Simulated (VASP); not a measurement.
# Li₂CoCl₄: density of states by spin

Li₂CoCl₄ (space group Cmmm, No. 65), with a = 7.156 Å, b = 10.381 Å and c = 3.516 Å. Computed with r²SCAN in VASP (6 × 6 × 9 k-points). Moments: Co 2.6 μB, on a single atom of the cell; whether another order lies lower isn't shown here. The curves are smoothed (Gaussian, σ = 0.1 eV). Projections count the spheres around the atoms.

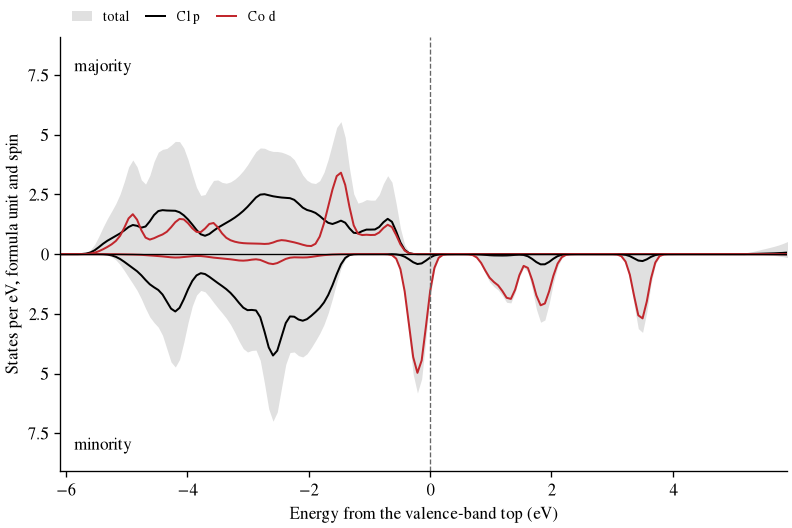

Filled majority states outnumber filled minority ones by 3.00 per formula unit: that is the net spin moment in μB. The gap is 0.9 eV wide, both spins counted. Averaged over filled and empty states, the Co d states of the two spins are centred at −2.8 and 0.7 eV, an exchange splitting of 3.5 eV.

r²SCAN as a rule gives too small a gap.

Cost of the run (VASP, SCF and DOS, r2SCAN, spin-polarised, Li2CoCl4, 7 atoms, k-mesh 6×6×9, cutoff 650 eV): 10 min of wall time on 4 MPI ranks of Intel Xeon 6975P-C (Granite Rapids), shared host.
